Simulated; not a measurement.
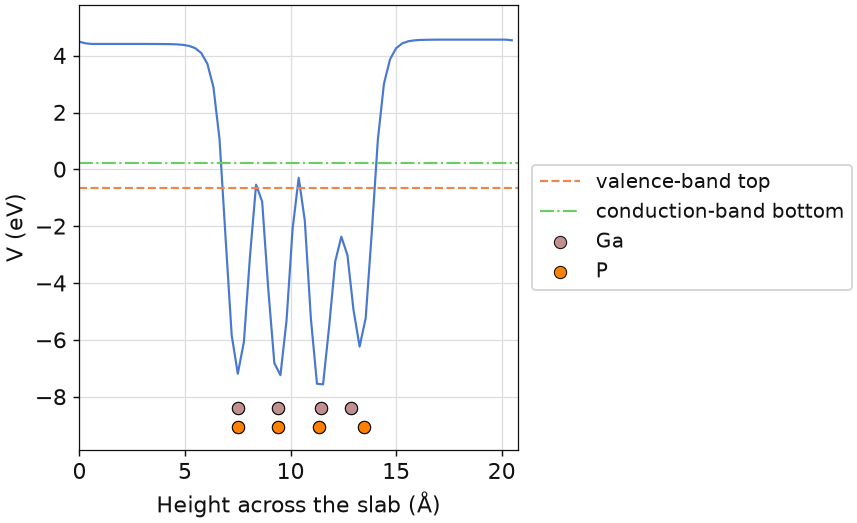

Plane-averaged electrostatic potential energy of an electron across the slab; circles at the bottom mark the heights of the atoms (positions after relaxation).

The material is a (110) slab cut from GaP (F-43m), ended by GaP planes, 16 atoms in the cell.

Computed with an electronic-structure code: DFT PBEsol, scalar-relativistic, plane waves, PAW, no spin polarisation, 7×3×1 k mesh, 420 eV cutoff.

> What are the ionisation potential and the electron affinity of the slab?

From the vacuum level at the right face the ionisation potential is 5.22 eV and the electron affinity 4.34 eV; at the left face they are 5.07 and 4.19 eV. The slab's gap, their difference before rounding, is 0.88 eV.

> Do the two faces differ, and what does that say about the slab's dipole?

The vacuum levels differ by 0.15 eV, so the slab carries a dipole along its normal. Some atoms were held fixed in the relaxation, which can itself make the faces differ.

> How thick are slab and vacuum?

The outermost atoms are 6.0 Å apart, which leaves 14.8 Å of vacuum in a cell 20.8 Å high.

Cost: the PBEsol relaxation behind this (16 atoms in its input) needed 76 s of wall time on 4 threads of Intel Xeon 6975P-C (Granite Rapids), with a peak memory of 2 GiB. The command was `dft run input.yaml --threads 4 --pin off --max-ram 10240MiB --backend cpu --events-out ev --progress --plain --runs-dir out`. The host was shared, and the program was a development build.
